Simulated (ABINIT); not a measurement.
# WS₂: electron bands

Tungstenite (WS₂), trigonal, space group R3m (No. 160), a = 3.158 Å and c = 18.490 Å. The bands below were calculated in ABINIT with the LDA functional (a plane-wave cutoff of 789 eV). Dots are the computed points. Zero is the top of the valence band.

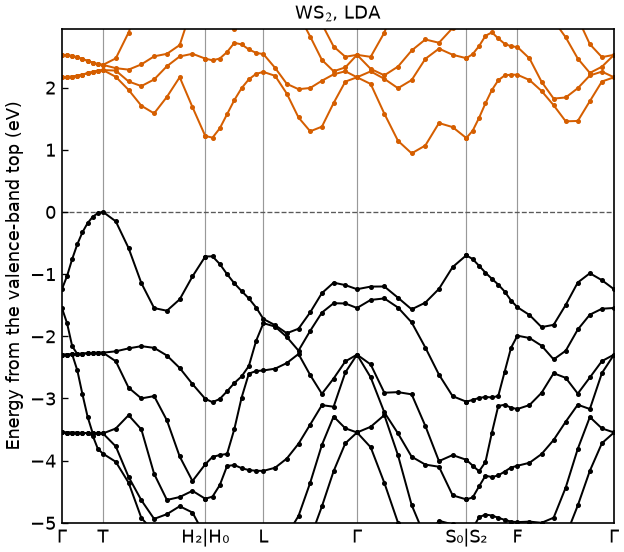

On the lines shown, the highest filled state is at T, the lowest empty one between Γ and S₀ (about 50 % of the way from Γ). That makes an indirect gap of 0.94 eV. Vertical transitions start at 1.89 eV, at S₀. Gaps from LDA tend to fall short of measured ones, often by a third or more. The run leaves out spin–orbit coupling, which for W splits and shifts bands noticeably.

| point | highest filled (eV) | lowest empty (eV) | difference (eV) |
| --- | --- | --- | --- |
| Γ | −1.24 | 2.16 | 3.41 |
| T | 0.00 | 2.28 | 2.28 |
| H₂ | −0.72 | 1.22 | 1.94 |
| H₀ | −0.72 | 1.22 | 1.94 |
| L | −1.72 | 2.25 | 3.97 |
| S₀ | −0.70 | 1.19 | 1.89 |
| S₂ | −0.70 | 1.19 | 1.89 |
| F | −1.53 | 2.20 | 3.74 |

Measured cost of this study's runs, whether or not they are used above (ABINIT, LDA, WS2, 3 atoms, cutoff 29 Ha), all on 8 MPI ranks of Arm Neoverse V2, shared host:

| run | k-mesh | wall time |
| --- | --- | --- |
| SCF | 8×8×8 | 36 s |
| bands | – | 14 s |

Each time is that of one step. Some steps read the files of earlier runs, which need not all be listed here.
